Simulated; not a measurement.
**Energy of TiO along a strain of the cell**

System: TiO (2 atoms in the cell).
Method: DFT PBE, scalar-relativistic, plane waves, PAW, no spin polarisation.

The 6 runs differ only in the geometry, by a strain of the cell at fixed fractional positions. Against run 3, the strain is εxx = −0.93 η and εyy = η. The structure derives from an entry of the Crystallography Open Database.

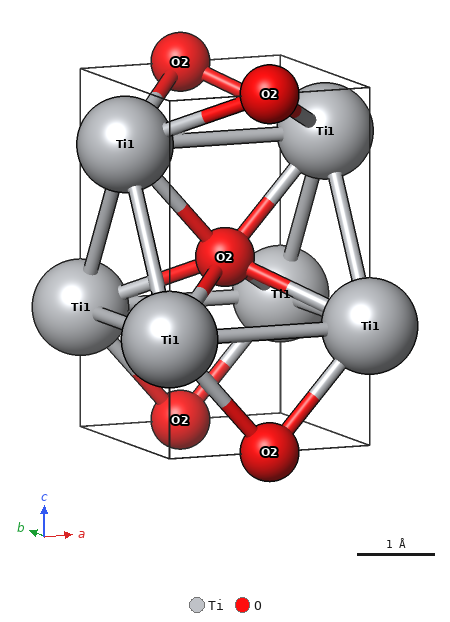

Figure 1. The structure of run 3 (ball-and-stick view of the cell 2 times as large as that of the calculation, set on its symmetry axes, seen slightly off an axis; atoms are numbered from 1 in the order of the input).

**Input of run 3**
```yaml
crystal:
  lattice:
    - [2.9271192637, 0.0, 0.0]
    - [-1.4635596318, 2.3554804894, 0.0]
    - [0.0, 0.0, 2.8315565]
  atoms:
    - { symbol: Ti, position: [0.6666666667, 0.3333333333, 0.0] }
    - { symbol: O, position: [0.0, 0.0, 0.5] }
basis:
  ecutwfc: 520.0
kpoints:
  mp_grid: { grid: [18, 18, 16] }
hamiltonian:
  xc: pbe
scf:
  occupations: { method: gaussian, width: 0.15 }
output:
  forces: true
  stress: true
  eigenvalues: true
```

Command:
```bash
dft run input.yaml --threads 1 --pin off --max-ram 2048MiB --backend cpu --events-out ev --progress --plain --runs-dir out
```

Run 5 differs from it as follows:
```diff
-    - [2.9271192637, 0.0, 0.0]
-    - [-1.4635596318, 2.3554804894, 0.0]
+    - [2.6165346018, 0.0, 0.0]
+    - [-1.3082673009, 2.6244546967, 0.0]
```

**Results, with one run withheld**

| run | strain parameter η (%) | free energy per atom, from the lowest run given (meV) | pressure (GPa) |
| --- | --- | --- | --- |
| 1 | −7.6093 | 210.70 | 8.90 |
| 2 | −3.7994 | 80.67 | 3.97 |
| 3 | 0.0000 | 0.00 | 0.96 |
| 4 | 7.6196 | 1.38 | 0.99 |
| 5 | 11.4191 | ? | ? |
| 6 | 15.2289 | 251.62 | 9.65 |

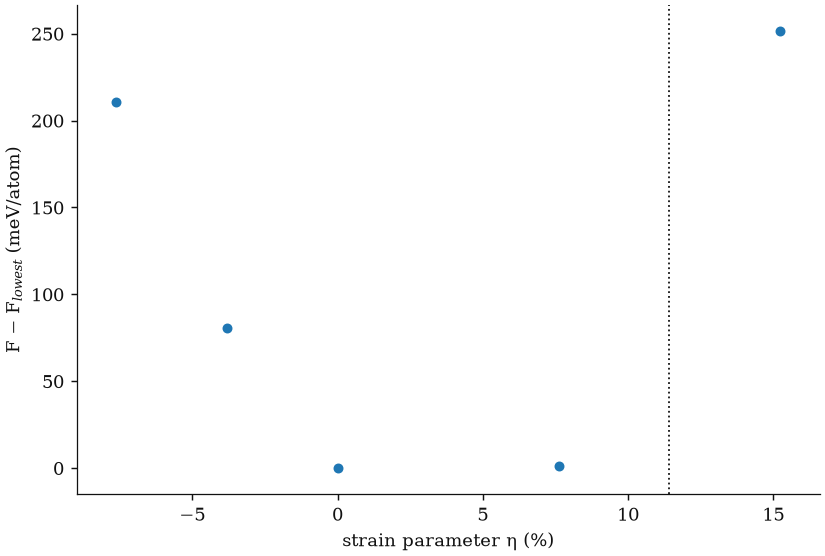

Figure 2. Free energy per atom of the runs given; the dotted line marks run 5.

Estimate the energy of run 5 from the others.

A cubic polynomial in the coordinate, fitted to the 5 runs given, misses them by at most 0.17 meV per atom. With x = η − 2.2880, it reads F = −23.687 − 5.9494 x + 1.9266 x² + 0.013683 x³ (meV per atom). At run 5 it gives 93.04 meV per atom, and the run itself gives 92.03. The fit has its minimum at η = 3.8074 %. So low a polynomial doesn't follow these energies more closely.

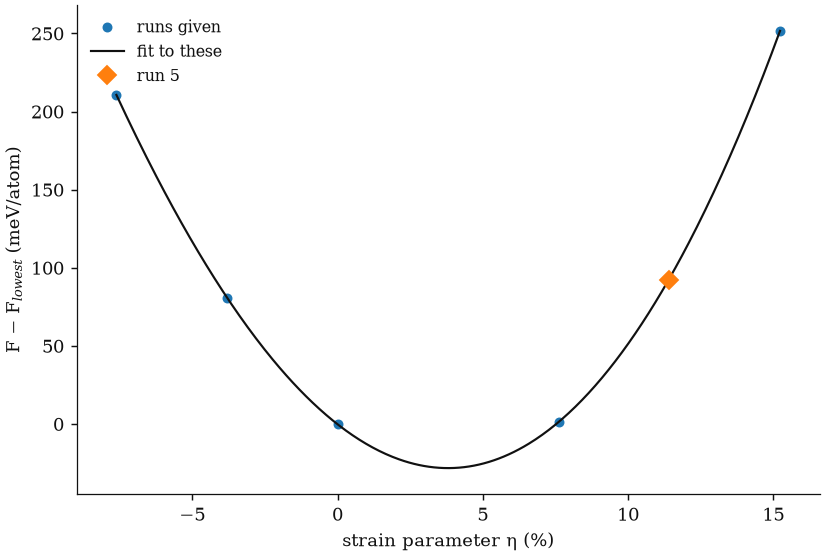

Figure 3. The fit and the withheld run.

**Output, shortened to warnings, some set-up lines, iterations and results (run 5)**
```
Basis set: ecut = 520 eV, 531 PW (Γ), exchange–correlation on 40×48×48 points (8 copies of the dense FFT grid, shifted against one another)
Symmetry: 4 space group operations
k-points: 819 of 5184 (time reversal used)
Initial density: superposition of atomic densities (neutral atoms: chi_scale 0, normalization atom), corrected by the library's trained network
[...]
SCF iter   1: F=—  HF=-3069.308798 eV  |F-HF|=—  |Δ(HF+E_count)|=         —  Δρ=1.18e-2  dr2=1.33e-2  ethr=1.77e-3  ⟨swp⟩=4.5  Hψ=48953  notcnv=0
SCF iter   2: F=—  HF=-3069.307816 eV  |F-HF|=—  |Δ(HF+E_count)|=   9.82e-4  Δρ=6.59e-3  dr2=4.92e-3  ethr=7.37e-5  ⟨swp⟩=1.0  Hψ=17200  notcnv=0
SCF iter   3: F=—  HF=-3069.307672 eV  |F-HF|=—  |Δ(HF+E_count)|=   1.44e-4  Δρ=5.46e-4  dr2=3.91e-5  ethr=2.74e-5  ⟨swp⟩=2.1  Hψ=13798  notcnv=0
SCF iter   4: F=—  HF=-3069.307684 eV  |F-HF|=—  |Δ(HF+E_count)|=   1.12e-5  Δρ=1.46e-4  dr2=2.45e-6  ethr=2.17e-7  ⟨swp⟩=2.9  Hψ=17658  notcnv=0
SCF iter   5: F=—  HF=-3069.307683 eV  |F-HF|=—  |Δ(HF+E_count)|=   6.38e-7  Δρ=3.64e-5  dr2=1.63e-7  ethr=1.36e-8  ⟨swp⟩=2.0  Hψ=16682  notcnv=0
SCF iter   6: F=-3069.307683 eV  HF=-3069.307683 eV  |F-HF|=3.42e-9  |Δ(HF+E_count)|=   1.58e-8  Δρ=8.71e-6  dr2=6.95e-9  ethr=5.56e-10  ⟨swp⟩=5.6  Hψ=45894  notcnv=0
SCF 1 converged in 6 iterations: F = -3069.307683 eV  dr2 = 6.95e-9
SCF converged after 6 iterations
Free energy (F): -3069.307683 eV
Harris-Foulkes:  -3069.307683 eV  (|F-HF|=3.42e-9)
Internal energy: -3069.305551 eV  (E = F + TS)
E sigma→0 (E₀):  -3069.306617 eV
Entropy (-TS):   -0.002132 eV (-1.066 meV/atom)
Fermi energy:    16.769953 eV
--- Per-component energies (eV) ---
  E_band       = -99.204928
  E_kinetic    = 452.184657
  E_local      = -914.020028  (includes V_loc(G=0)·N_el)
  E_nonlocal   = 56.565297
  E_hartree    = 366.002391
  E_xc         = -172.933670
  E_vxc        = -218.505636  (∫ρ·V_xc dr)
  E_paw        = -1206.334035  (= ΣΔE_a)
  E_vpaw       = -207.436516  (= ΣTr[D̂ρ^β])
  E_aug_tail   = 0.000804  (compensation charges beyond the density's cutoff)
  E_ewald      = -1650.770966
  E_smearing   = -0.002132  (= −TS)
  E_closure    = 0.000000  (closes the sum)
  Σ components = -3069.307683   (vs F -3069.307683, Δ=0.00e0)
--- Forces (eV/Å), atoms counted from 1 ---
  atom   1  Ti     0.00000000    -0.02402445     0.00000000
  atom   2  O      0.00000000     0.02401011     0.00000000
  max |Σ_I F_I| component: 1.43e-5 eV/Å
--- Stress (GPa, compression-positive) ---
       32.633033       0.000000       0.000000
        0.000000     -22.070065       0.000000
        0.000000       0.000000       1.955719
  P = ⅓ Tr σ = 4.1729 GPa (41.729 kbar)
```

Time and hardware: 6 timed runs behind this (PBE single point; inputs of 2 atoms) took 11 to 15 s of wall time each (median 11 s), on one thread of Intel Xeon 6975P-C (Granite Rapids). The hosts were shared, so the times are rough. The program was a development build.
